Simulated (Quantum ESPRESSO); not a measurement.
# X-ray absorption near the K edge of As: what the core hole does

As, trigonal, space group R3̄m (No. 166), a = 3.762 Å and c = 10.542 Å. The nearest neighbours of the As atom in question are three As at 2.51 Å. Quantum ESPRESSO's XSpectra gave the spectrum, with PBE and dipole transitions into the empty bands. The lines are broadened by a Lorentzian of 1.07 eV half width that widens to 1.75 eV at 25 eV.

Both curves are for the same site and scaled to the same mean over the first 20 eV, so a change of the whole doesn't show. Each counts energy from its own Fermi level.

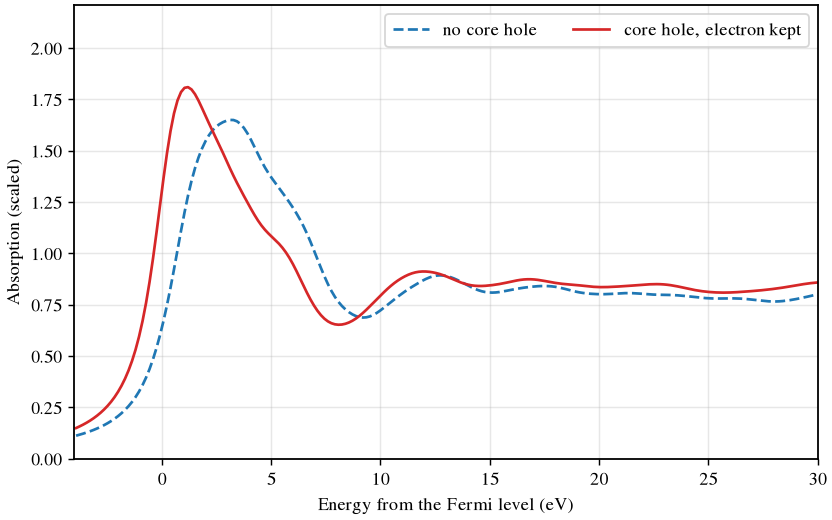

Point by point the curves differ by up to 42 % of the greatest height. The cell is small for a core hole: its images are 6.5 Å away.

Unless a measurement is named, the values are calculated.

What the underlying runs cost (PBE, As, cutoff 40 Ry), all on 4 MPI ranks of Arm Neoverse V1, shared host:

| program | run | atoms | k-mesh | core hole | wall time |
| --- | --- | --- | --- | --- | --- |
| Quantum ESPRESSO's pw.x | SCF | 2 | 9×9×9 | – | 3.3 s |
| Quantum ESPRESSO's xspectra.x | absorption spectrum | 2 | 8×8×8 | – | 50 s |
| Quantum ESPRESSO's pw.x | SCF | 12 | 4×4×4 | XCH | 39 s |
| Quantum ESPRESSO's xspectra.x | absorption spectrum | 12 | 4×4×4 | XCH | 2.7 min |

Each time is that of one step. Some steps read the files of earlier runs, which need not all be listed here.

[This study's Quantum ESPRESSO runs used version 7.5.]
